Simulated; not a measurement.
# LaZrN2: from a guess to a relaxed structure, part 2 of 4

Aim: relax a trial structure of LaZrN2 and see where it ends.

DFT PBE, scalar-relativistic, plane waves, PAW. The steps go on from the part before.

## Step 3: Rough relaxation on the coarse mesh

input.yaml

```yaml
crystal:
  lattice:
    - [3.75807451, 0.0, 0.0]
    - [0.0, 3.75807451, 0.0]
    - [0.0, 0.0, 5.27793147]
  atoms:
    - { symbol: La, position: [0.5, 0.5, 0.5] }
    - { symbol: Zr, position: [0.0, 0.0, 0.0] }
    - { symbol: "N", position: [0.0, 0.5, 0.22706439] }
    - { symbol: "N", position: [0.5, 0.0, 0.77293561] }
basis:
  ecutwfc: 420
kpoints:
  mp_grid: { grid: [4, 4, 4] }
hamiltonian:
  xc: pbe
scf:
  occupations: { method: gaussian, width: 0.1 }
  lower_state_search: "off"
output:
  forces: true
  stress: true
  eigenvalues: true
relax:
  adjacent_minimum: "off"
  f_tol: 0.04
  max_steps: 70
  cell: { stress_tol: 0.4 }
```

Started as:

```sh
> dft run input.yaml --threads 1 --pin off --max-ram 2560MiB --backend cpu --events-out ev --progress --plain --runs-dir out
```

The log of the run:

```text
Warning: RAYON_NUM_THREADS=1 ignored (pool sized by the plan → 1); use --threads N
Engine: dft, x86_64-unknown-linux-gnu
Pseudopotentials: kind: paw
Pseudopotential: La, paw, valence charge 11, recommended cutoff 420 eV (normal), La.paw
Pseudopotential: Zr, paw, valence charge 12, recommended cutoff 420 eV (normal), Zr.paw
Pseudopotential: N, paw, valence charge 5, recommended cutoff 420 eV (normal), N.paw
Functional definition: PBE
  parameter kappa = 0.804
  parameter beta = 0.06672455060314922
  exchange = pbe_x(kappa = kappa, mu = beta*pi^2/3)
  correlation = pbe_c(beta = beta)
Crystal: 4 atoms, lattice volume = 74.541 Å³
Basis set: ecut = 420 eV, 1465 PW (Γ), exchange–correlation on 54×54×72 points (8 copies of the dense FFT grid, shifted against one another)
Bands: 21, of which v1, the nominal top of the filled ones, is band 17 counted from 1 (16 counted from 0)
Symmetry: 8 space group operations
Space group: P-4m2 (ITA 115), of the structure as read, at distance tolerance 4.2e-5 Å
k-points: 18 of 64 (time reversal used)
Non-local potential: La, projectors of the file, l = 0: 3, l = 1: 2, l = 2: 2, l = 3: 3
Non-local potential: Zr, projectors of the file, l = 0: 3, l = 1: 2, l = 2: 2, l = 3: 2
Non-local potential: N, projectors of the file, l = 0: 2, l = 1: 2, l = 2: 1
PAW form: soft (Blöchl's): semilocal exchange-correlation on the pseudo side does not see the compensation charge
PAW one-centre angular grid: La, 590 points (default); XC on 64 Gauss nodes
PAW one-centre angular grid: Zr, 590 points (default); XC on 64 Gauss nodes
PAW one-centre angular grid: N, 110 points (default); XC on 64 Gauss nodes
Initial density: superposition of atomic densities (neutral atoms: chi_scale 0, normalization atom), corrected by the library's trained network
Initial wavefunctions: pseudopotential atomic-orbital guess
Functional: x = pbe(κ = 0.804, μ = 0.2195149727645171), c = pbe(β = 0.06672455060314922)
SCF iter   1: F=—  HF=-11206.584436 eV  |F-HF|=—  |Δ(HF+E_count)|=         —  Δρ=5.25e-3  dr2=2.64e-2  ethr=1.77e-3  ⟨swp⟩=4.7  Hψ=1622  notcnv=0
preconditioner: auto → Kerker (q_TF=auto, 2.382 Å⁻¹)  [metal: Δε(μ)=0.064 eV  Ē_g=9.852 eV  σ=0.100 eV  W_gap=0.35  n_scr=20 (ndim 8)  ℏωp=20.6 eV  f_vac=0.000  D(μ)=3.52/eV (n_scr^D=36)]
SCF iter   2: F=—  HF=-11206.585866 eV  |F-HF|=—  |Δ(HF+E_count)|=   1.43e-3  Δρ=3.45e-3  dr2=1.31e-2  ethr=8.01e-5  ⟨swp⟩=1.5  Hψ=610  notcnv=0
SCF iter   3: F=—  HF=-11206.587712 eV  |F-HF|=—  |Δ(HF+E_count)|=   1.85e-3  Δρ=2.23e-3  dr2=5.93e-3  ethr=3.98e-5  ⟨swp⟩=2.3  Hψ=515  notcnv=0
SCF iter   4: F=—  HF=-11206.587320 eV  |F-HF|=—  |Δ(HF+E_count)|=   3.92e-4  Δρ=6.07e-4  dr2=2.87e-4  ethr=1.80e-5  ⟨swp⟩=2.1  Hψ=498  notcnv=0
SCF iter   5: F=—  HF=-11206.587402 eV  |F-HF|=—  |Δ(HF+E_count)|=   8.21e-5  Δρ=1.44e-4  dr2=2.01e-5  ethr=8.69e-7  ⟨swp⟩=2.1  Hψ=585  notcnv=0
SCF iter   6: F=—  HF=-11206.587407 eV  |F-HF|=—  |Δ(HF+E_count)|=   4.88e-6  Δρ=5.20e-5  dr2=4.09e-6  ethr=6.10e-8  ⟨swp⟩=2.1  Hψ=564  notcnv=0
SCF iter   7: F=—  HF=-11206.587407 eV  |F-HF|=—  |Δ(HF+E_count)|=   3.06e-7  Δρ=1.63e-5  dr2=3.38e-7  ethr=1.24e-8  ⟨swp⟩=2.0  Hψ=521  notcnv=0
SCF iter   8: F=-11206.587407 eV  HF=-11206.587407 eV  |F-HF|=6.46e-9  |Δ(HF+E_count)|=   5.65e-8  Δρ=4.47e-6  dr2=2.72e-8  ethr=3.03e-10  ⟨swp⟩=6.5  Hψ=1705  notcnv=0
SCF 1 converged in 8 iterations: F = -11206.587407 eV  dr2 = 2.72e-8
relax step   1: F+E_penalty+E_count = -11206.58740730 eV  Δ(F+E_penalty+E_count) = +0.000e0 eV  max|allowed force component| = 1.736e0 eV/Å  Δτ_max = 0.0000 Å  P = -0.360 GPa  Ω = 74.541 Å³  (8 SCF iters, dr2 threshold 1.00e-7 eV, accepted)
Crystal: 4 atoms, lattice volume = 76.186 Å³
Basis set: ecut = 420 eV, 1483 PW (Γ), exchange–correlation on 54×54×72 points (8 copies of the dense FFT grid, shifted against one another)
Initial density: handed on by an earlier stage of this run
Initial wavefunctions: those handed on with the density
iter 1 solved again at ethr=8.08e-4 eV; its pass at ethr=3.10e-3 eV (dr2=2.67e-1 eV) is discarded
SCF iter   1: F=—  HF=-11206.792646 eV  |F-HF|=—  |Δ(HF+E_count)|=         —  Δρ=1.19e-2  dr2=2.70e-1  ethr=8.08e-4  ⟨swp⟩=1.0  Hψ=2941  notcnv=0
preconditioner: auto → Kerker (q_TF=auto, 2.373 Å⁻¹)  [metal: Δε(μ)=0.039 eV  Ē_g=9.861 eV  σ=0.100 eV  W_gap=0.21  n_scr=16 (ndim 8)  ℏωp=20.4 eV  f_vac=0.000  D(μ)=5.02/eV (n_scr^D=50)]
SCF iter   2: F=—  HF=-11206.757998 eV  |F-HF|=—  |Δ(HF+E_count)|=   3.46e-2  Δρ=6.63e-3  dr2=6.77e-2  ethr=8.08e-4  ⟨swp⟩=3.6  Hψ=501  notcnv=0
SCF iter   3: F=—  HF=-11206.750940 eV  |F-HF|=—  |Δ(HF+E_count)|=   7.06e-3  Δρ=1.63e-3  dr2=2.22e-3  ethr=2.05e-4  ⟨swp⟩=3.4  Hψ=589  notcnv=0
SCF iter   4: F=—  HF=-11206.751401 eV  |F-HF|=—  |Δ(HF+E_count)|=   4.61e-4  Δρ=4.71e-4  dr2=3.06e-4  ethr=6.72e-6  ⟨swp⟩=2.4  Hψ=773  notcnv=0
SCF iter   5: F=—  HF=-11206.751484 eV  |F-HF|=—  |Δ(HF+E_count)|=   8.33e-5  Δρ=3.30e-4  dr2=1.27e-4  ethr=9.28e-7  ⟨swp⟩=2.1  Hψ=606  notcnv=0
SCF iter   6: F=—  HF=-11206.751480 eV  |F-HF|=—  |Δ(HF+E_count)|=   3.44e-6  Δρ=1.83e-4  dr2=4.32e-5  ethr=3.83e-7  ⟨swp⟩=2.0  Hψ=534  notcnv=0
SCF iter   7: F=—  HF=-11206.751476 eV  |F-HF|=—  |Δ(HF+E_count)|=   4.87e-6  Δρ=5.54e-5  dr2=3.57e-6  ethr=1.31e-7  ⟨swp⟩=2.0  Hψ=516  notcnv=0
SCF iter   8: F=-11206.751476 eV  HF=-11206.751476 eV  |F-HF|=1.11e-8  |Δ(HF+E_count)|=   5.74e-8  Δρ=1.32e-5  dr2=2.30e-7  ethr=1.21e-9  ⟨swp⟩=6.6  Hψ=1985  notcnv=0
SCF 2 converged in 8 iterations: F = -11206.751476 eV  dr2 = 2.30e-7
relax step   2: F+E_penalty+E_count = -11206.75147556 eV  Δ(F+E_penalty+E_count) = -1.641e-1 eV  max|allowed force component| = 6.240e-1 eV/Å  Δτ_max = 0.1908 Å  P = -2.576 GPa  Ω = 76.186 Å³  energy of the carried Pulay correction = -2.410e-3 eV  (8 SCF iters, dr2 threshold 4.00e-7 eV, accepted)
Crystal: 4 atoms, lattice volume = 73.856 Å³
Basis set: ecut = 420 eV, 1443 PW (Γ), exchange–correlation on 54×54×72 points (8 copies of the dense FFT grid, shifted against one another)
iter 1 solved again at ethr=9.84e-5 eV; its pass at ethr=3.10e-3 eV (dr2=3.25e-2 eV) is discarded
SCF iter   1: F=—  HF=-11206.822764 eV  |F-HF|=—  |Δ(HF+E_count)|=         —  Δρ=5.09e-3  dr2=3.38e-2  ethr=9.84e-5  ⟨swp⟩=1.1  Hψ=2664  notcnv=0
preconditioner: auto → Kerker (q_TF=auto, 2.386 Å⁻¹)  [metal: Δε(μ)=0.025 eV  Ē_g=9.958 eV  σ=0.100 eV  W_gap=0.14  n_scr=16 (ndim 8)  ℏωp=20.7 eV  f_vac=0.000  D(μ)=5.36/eV (n_scr^D=58)]
SCF iter   2: F=—  HF=-11206.817950 eV  |F-HF|=—  |Δ(HF+E_count)|=   4.81e-3  Δρ=2.42e-3  dr2=7.18e-3  ethr=9.84e-5  ⟨swp⟩=2.3  Hψ=580  notcnv=0
SCF iter   3: F=—  HF=-11206.817496 eV  |F-HF|=—  |Δ(HF+E_count)|=   4.54e-4  Δρ=1.33e-3  dr2=1.91e-3  ethr=2.18e-5  ⟨swp⟩=2.3  Hψ=503  notcnv=0
SCF iter   4: F=—  HF=-11206.817532 eV  |F-HF|=—  |Δ(HF+E_count)|=   3.52e-5  Δρ=4.71e-4  dr2=2.83e-4  ethr=5.78e-6  ⟨swp⟩=2.1  Hψ=526  notcnv=0
SCF iter   5: F=—  HF=-11206.817661 eV  |F-HF|=—  |Δ(HF+E_count)|=   1.29e-4  Δρ=1.56e-4  dr2=4.11e-5  ethr=8.56e-7  ⟨swp⟩=2.3  Hψ=575  notcnv=0
SCF iter   6: F=—  HF=-11206.817672 eV  |F-HF|=—  |Δ(HF+E_count)|=   1.07e-5  Δρ=3.97e-5  dr2=3.02e-6  ethr=1.24e-7  ⟨swp⟩=2.2  Hψ=571  notcnv=0
SCF iter   7: F=-11206.817672 eV  HF=-11206.817672 eV  |F-HF|=2.64e-9  |Δ(HF+E_count)|=   1.73e-8  Δρ=1.00e-5  dr2=1.38e-7  ethr=1.21e-9  ⟨swp⟩=6.2  Hψ=1986  notcnv=0
the search or the solves at the SCF's close seem to have found levels that the self-consistency loop had missed (the run counts 1). By its estimate they hold under 1e-12 electrons; where the run keeps them, the occupations were computed again with them
SCF 3 converged in 7 iterations: F = -11206.817672 eV  dr2 = 1.38e-7
relax step   3: F+E_penalty+E_count = -11206.81767179 eV  Δ(F+E_penalty+E_count) = -6.620e-2 eV  max|allowed force component| = 2.515e-1 eV/Å  Δτ_max = 0.0508 Å  P = +0.761 GPa  Ω = 73.856 Å³  energy of the carried Pulay correction = +1.019e-3 eV  (7 SCF iters, dr2 threshold 4.00e-7 eV, accepted)
Crystal: 4 atoms, lattice volume = 74.329 Å³
Basis set: ecut = 420 eV, 1451 PW (Γ), exchange–correlation on 54×54×72 points (8 copies of the dense FFT grid, shifted against one another)
iter 1 solved again at ethr=3.40e-5 eV; its pass at ethr=3.10e-3 eV (dr2=1.12e-2 eV) is discarded
SCF iter   1: F=—  HF=-11206.824493 eV  |F-HF|=—  |Δ(HF+E_count)|=         —  Δρ=2.74e-3  dr2=1.12e-2  ethr=3.40e-5  ⟨swp⟩=1.4  Hψ=2590  notcnv=0
preconditioner: auto → Kerker (q_TF=auto, 2.383 Å⁻¹)  [metal: Δε(μ)=0.028 eV  Ē_g=9.951 eV  σ=0.100 eV  W_gap=0.16  n_scr=16 (ndim 8)  ℏωp=20.7 eV  f_vac=0.000  D(μ)=5.05/eV (n_scr^D=50)]
SCF iter   2: F=—  HF=-11206.823017 eV  |F-HF|=—  |Δ(HF+E_count)|=   1.48e-3  Δρ=1.35e-3  dr2=2.37e-3  ethr=3.39e-5  ⟨swp⟩=2.3  Hψ=501  notcnv=0
SCF iter   3: F=—  HF=-11206.822830 eV  |F-HF|=—  |Δ(HF+E_count)|=   1.86e-4  Δρ=6.79e-4  dr2=4.17e-4  ethr=7.17e-6  ⟨swp⟩=2.0  Hψ=528  notcnv=0
SCF iter   4: F=—  HF=-11206.822810 eV  |F-HF|=—  |Δ(HF+E_count)|=   2.09e-5  Δρ=2.49e-4  dr2=6.12e-5  ethr=1.26e-6  ⟨swp⟩=2.0  Hψ=586  notcnv=0
SCF iter   5: F=—  HF=-11206.822990 eV  |F-HF|=—  |Δ(HF+E_count)|=   1.80e-4  Δρ=7.48e-5  dr2=1.07e-5  ethr=1.85e-7  ⟨swp⟩=2.3  Hψ=620  notcnv=0
SCF iter   6: F=—  HF=-11206.822992 eV  |F-HF|=—  |Δ(HF+E_count)|=   1.88e-6  Δρ=2.07e-5  dr2=9.43e-7  ethr=3.24e-8  ⟨swp⟩=2.2  Hψ=516  notcnv=0
SCF iter   7: F=-11206.822992 eV  HF=-11206.822992 eV  |F-HF|=5.52e-9  |Δ(HF+E_count)|=   6.82e-9  Δρ=5.76e-6  dr2=5.16e-8  ethr=1.21e-9  ⟨swp⟩=6.6  Hψ=1795  notcnv=0
SCF 4 converged in 7 iterations: F = -11206.822992 eV  dr2 = 5.16e-8
relax step   4: F+E_penalty+E_count = -11206.82299191 eV  Δ(F+E_penalty+E_count) = -5.320e-3 eV  max|allowed force component| = 1.131e-1 eV/Å  Δτ_max = 0.0336 Å  P = -0.316 GPa  Ω = 74.329 Å³  energy of the carried Pulay correction = +3.138e-4 eV  (7 SCF iters, dr2 threshold 4.00e-7 eV, accepted)
Crystal: 4 atoms, lattice volume = 74.200 Å³
iter 1 solved again at ethr=2.03e-6 eV; its pass at ethr=3.10e-3 eV (dr2=6.69e-4 eV) is discarded
SCF iter   1: F=—  HF=-11206.824490 eV  |F-HF|=—  |Δ(HF+E_count)|=         —  Δρ=7.30e-4  dr2=6.64e-4  ethr=2.03e-6  ⟨swp⟩=2.2  Hψ=2345  notcnv=0
preconditioner: auto → Kerker (q_TF=auto, 2.384 Å⁻¹)  [metal: Δε(μ)=0.073 eV  Ē_g=9.986 eV  σ=0.100 eV  W_gap=0.37  n_scr=16 (ndim 8)  ℏωp=20.7 eV  f_vac=0.000  D(μ)=5.26/eV (n_scr^D=50)]
SCF iter   2: F=—  HF=-11206.824401 eV  |F-HF|=—  |Δ(HF+E_count)|=   8.87e-5  Δρ=3.64e-4  dr2=1.42e-4  ethr=2.01e-6  ⟨swp⟩=2.2  Hψ=463  notcnv=0
SCF iter   3: F=—  HF=-11206.824538 eV  |F-HF|=—  |Δ(HF+E_count)|=   1.37e-4  Δρ=1.77e-4  dr2=2.71e-5  ethr=4.30e-7  ⟨swp⟩=2.0  Hψ=497  notcnv=0
SCF iter   4: F=—  HF=-11206.824537 eV  |F-HF|=—  |Δ(HF+E_count)|=   6.89e-7  Δρ=6.65e-5  dr2=4.90e-6  ethr=8.23e-8  ⟨swp⟩=2.0  Hψ=508  notcnv=0
SCF iter   5: F=—  HF=-11206.824538 eV  |F-HF|=—  |Δ(HF+E_count)|=   8.46e-7  Δρ=1.96e-5  dr2=8.25e-7  ethr=1.48e-8  ⟨swp⟩=2.6  Hψ=661  notcnv=0
SCF iter   6: F=-11206.824538 eV  HF=-11206.824538 eV  |F-HF|=2.52e-8  |Δ(HF+E_count)|=   7.21e-8  Δρ=5.52e-6  dr2=6.91e-8  ethr=1.21e-9  ⟨swp⟩=6.4  Hψ=1787  notcnv=0
SCF 5 converged in 6 iterations: F = -11206.824538 eV  dr2 = 6.91e-8
relax step   5: F+E_penalty+E_count = -11206.82453786 eV  Δ(F+E_penalty+E_count) = -1.546e-3 eV  max|allowed force component| = 7.998e-3 eV/Å  Δτ_max = 0.0091 Å  P = -0.047 GPa  Ω = 74.200 Å³  energy of the carried Pulay correction = +5.057e-4 eV  (6 SCF iters, dr2 threshold 4.00e-7 eV, accepted)
Basis set: ecut = 420 eV, 1451 PW (Γ), exchange–correlation on 50×50×80 points (8 copies of the dense FFT grid, shifted against one another)
Initial wavefunctions: pseudopotential atomic-orbital guess (no wavefunctions were taken with the density)
iter 1 solved again at ethr=3.61e-8 eV; its pass at ethr=3.10e-3 eV (dr2=1.19e-5 eV) is discarded
SCF iter   1: F=—  HF=-11206.825730 eV  |F-HF|=—  |Δ(HF+E_count)|=         —  Δρ=1.88e-4  dr2=2.47e-6  ethr=3.61e-8  ⟨swp⟩=3.7  Hψ=2850  notcnv=0
preconditioner: auto → Kerker (q_TF=auto, 2.384 Å⁻¹)  [metal: Δε(μ)=0.070 eV  Ē_g=9.982 eV  σ=0.100 eV  W_gap=0.35  n_scr=16 (ndim 8)  ℏωp=20.7 eV  f_vac=0.000  D(μ)=5.26/eV (n_scr^D=50)]
SCF iter   2: F=—  HF=-11206.825755 eV  |F-HF|=—  |Δ(HF+E_count)|=   2.52e-5  Δρ=9.93e-5  dr2=6.94e-7  ethr=7.50e-9  ⟨swp⟩=2.1  Hψ=525  notcnv=0
SCF iter   3: F=—  HF=-11206.825761 eV  |F-HF|=—  |Δ(HF+E_count)|=   6.21e-6  Δρ=1.34e-5  dr2=1.17e-7  ethr=2.10e-9  ⟨swp⟩=2.0  Hψ=597  notcnv=0
SCF iter   4: F=—  HF=-11206.825761 eV  |F-HF|=—  |Δ(HF+E_count)|=   6.92e-9  Δρ=2.43e-6  dr2=6.23e-9  ethr=3.54e-10  ⟨swp⟩=2.0  Hψ=527  notcnv=0
SCF iter   5: F=-11206.825761 eV  HF=-11206.825761 eV  |F-HF|=1.09e-11  |Δ(HF+E_count)|=   1.88e-9  Δρ=7.72e-7  dr2=7.56e-10  ethr=7.76e-12  ⟨swp⟩=5.0  Hψ=1498  notcnv=0
SCF 6 converged in 5 iterations: F = -11206.825761 eV  dr2 = 7.56e-10
relax step   6: F+E_penalty+E_count = -11206.82576103 eV  Δ(F+E_penalty+E_count) = -1.223e-3 eV  max|allowed force component| = 7.936e-3 eV/Å  Δτ_max = 0.0000 Å  P = -0.026 GPa  Ω = 74.200 Å³  stress off target by 2.62e-1 GPa  SCF on the basis re-selected at this cell (its energy is not comparable with the rows above)  (5 SCF iters)
basis re-selected at this cell: Δ(F+E_penalty+E_count) = -1.223e-3 eV, ΔP = +0.021 GPa vs the last step (what re-selecting the basis moved, of the pressure what is left beyond the Pulay correction that the steps carried, after the strain that the cell walked since its last selection, with what the two solves' SCF thresholds leave and, on support functions, any second-order correction that the steps lacked; it is no measure of the basis error at this ecutwfc). The dense FFT grid was sized anew with the basis: this SCF ran on 25×25×40 points, the steps before it on 27×27×36, so part of this shift can come from that change (see relax.cell in the input reference). This SCF's stress stands 2.62e-1 GPa from its target on what of the cell is left free (relax.cell.stress_tol is 4.00e-1 GPa) and its largest allowed force component is 7.94e-3 eV/Å (relax.f_tol is 4.00e-2 eV/Å): within both
SCF converged after 5 iterations
Free energy (F): -11206.825761 eV
Harris-Foulkes:  -11206.825761 eV  (|F-HF|=1.09e-11)
Internal energy: -11206.799480 eV  (E = F + TS)
E sigma→0 (E₀):  -11206.812620 eV
Entropy (-TS):   -0.026281 eV (-6.570 meV/atom)
Fermi energy:    11.968583 eV
--- Per-component energies (eV) ---
  E_band       = -134.190108
  E_kinetic    = 785.707065
  E_local      = -1519.614468  (includes V_loc(G=0)·N_el)
  E_nonlocal   = 265.518752
  E_hartree    = 503.708443
  E_xc         = -422.285020
  E_vxc        = -492.571211  (∫ρ·V_xc dr)
  E_paw        = -8623.877755  (= ΣΔE_a)
  E_vpaw       = -180.647503  (= ΣTr[D̂ρ^β])
  E_aug_tail   = 0.000212  (compensation charges beyond the density's cutoff)
  E_ewald      = -2195.956708
  E_smearing   = -0.026281  (= −TS)
  E_closure    = 0.000000  (closes the sum)
  Σ components = -11206.825761   (vs F -11206.825761, Δ=0.00e0)
--- Forces (eV/Å), atoms counted from 1 ---
  atom   1  La    -0.00000000    -0.00000000    -0.00000000
  atom   2  Zr     0.00000000     0.00000000     0.00000000
  atom   3  N     -0.00000000    -0.00000000    -0.00793553
  atom   4  N     -0.00000000    -0.00000000     0.00793553
  max |Σ_I F_I| component: 8.33e-17 eV/Å
--- Stress (GPa, compression-positive) ---
       -0.170791       0.000000       0.000000
        0.000000      -0.170791      -0.000000
        0.000000      -0.000000       0.262138
  P = ⅓ Tr σ = -0.0265 GPa (-0.265 kbar)
--- Band table (eV; the first three rows and the last of 18) ---
  k-point 0: bands = ["-37.5806", "-20.6030", "-15.7873", "-15.5818", "-15.5818", "-5.2654", "-4.0785", "-4.0785", "-2.4095", "-0.7315", "6.8962", "7.5162", "7.5162", "7.6517", "9.4876", "9.4876", "11.1239", "11.6428", "13.8686", "13.9590", "14.1363"]
  k-point 1: bands = ["-37.5806", "-20.6044", "-15.7817", "-15.5817", "-15.5817", "-5.3850", "-4.0812", "-4.0812", "-2.1588", "-0.7990", "6.9051", "7.3754", "7.6888", "7.6888", "9.2073", "9.2073", "11.3050", "11.9723", "13.1163", "13.8998", "14.1803"]
  k-point 2: bands = ["-37.5805", "-20.6058", "-15.7760", "-15.5815", "-15.5815", "-5.4924", "-4.0839", "-4.0839", "-1.8864", "-0.8987", "6.9656", "7.0743", "7.9472", "7.9472", "8.8484", "8.8484", "11.5951", "12.0653", "12.7892", "13.8566", "14.2229"]
  k-point 17: bands = ["-37.5594", "-20.4065", "-15.8023", "-15.8023", "-15.7131", "-5.4338", "-5.4338", "-4.3438", "-1.0321", "-1.0321", "7.5783", "7.7117", "7.9147", "8.8924", "9.3496", "9.3496", "11.5979", "11.5979", "11.9932", "13.9155", "14.1576"]
--- Relaxed structure (5 steps of the walk, 5 accepted, 1 SCFs on fresh bases) ---
  F+E_penalty+E_count = -11206.82576103 eV   max|allowed force component| = 7.936e-3 eV/Å   (the final SCF, on the basis selected at the relaxed cell)
  cell:  # Å, volume = 74.2002 Å³
    - [3.6813476706110575, -1.326787893660679e-33, -1.0285201564157436e-17]
    - [-1.8427236416765785e-33, 3.6813476706110575, 4.127485984127196e-33]
    - [-1.4444787847157335e-17, 5.796741951135197e-33, 5.475088667426865]
  atoms:
    - { symbol: La, position: [0.5, 0.5, 0.49999999999999994] }
    - { symbol: Zr, position: [5.1375904445497644e-33, 8.712123447116806e-34, -1.3146995074392706e-18] }
    - { symbol: N, position: [8.532566430368381e-19, 0.5, 0.20517513003118248] }
    - { symbol: N, position: [0.5, 4.612300648473606e-34, 0.7948248699688174] }
```

Wall time 24 s (1 thread of Intel Xeon at 2.70GHz, shared host); peak memory 0.38 GiB.

Step by step:

| step | E - E(step 1) (eV/cell) | largest force component (eV/Å) | pressure (GPa) | volume (Å³) |
| --- | --- | --- | --- | --- |
| 1 | 0.0000 | 1.7363 | -0.36 | 74.54 |
| 2 | -0.1641 | 0.6240 | -2.58 | 76.19 |
| 3 | -0.2303 | 0.2515 | 0.76 | 73.86 |
| 4 | -0.2356 | 0.1131 | -0.32 | 74.33 |
| 5 | -0.2371 | 0.0080 | -0.05 | 74.20 |
| 6 | -0.2384 | 0.0079 | -0.03 | 74.20 |

Step 1 is the start. Step 6 repeats the geometry before it on a plane-wave basis chosen anew for that cell, so its energy need not be comparable with the rows above.

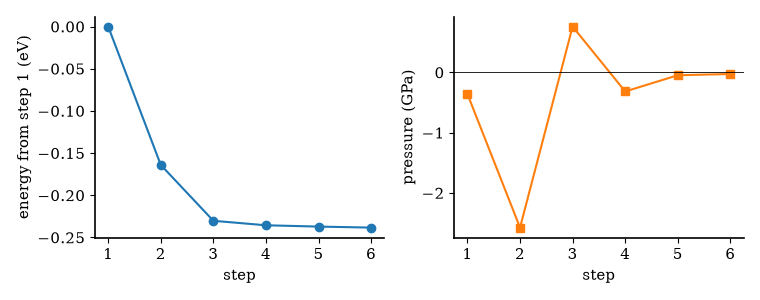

Energy and pressure along the relaxation.

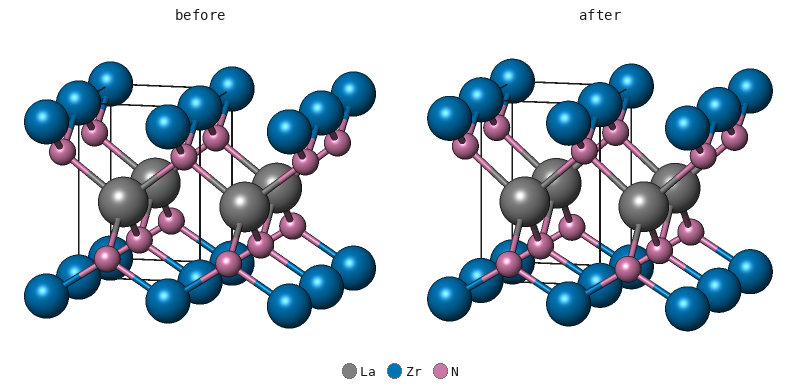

The structure before (left) and after (right) the relaxation, drawn at the same scale.

|  | before | after | change |
| --- | --- | --- | --- |
| a (Å) | 3.758 | 3.681 | -2.0 % |
| b (Å) | 3.758 | 3.681 | -2.0 % |
| c (Å) | 5.278 | 5.475 | +3.7 % |
| volume (Å³/atom) | 18.64 | 18.55 | -0.5 % |
| shortest distance (Å) | 2.229 | 2.156 | -3.2 % |
| space group (0.01 Å) | P-4m2 | P-4m2 | same |

The run keeps the 8 symmetry operations of the start, so it could not have lowered the symmetry.

[end of part 2 of 4]
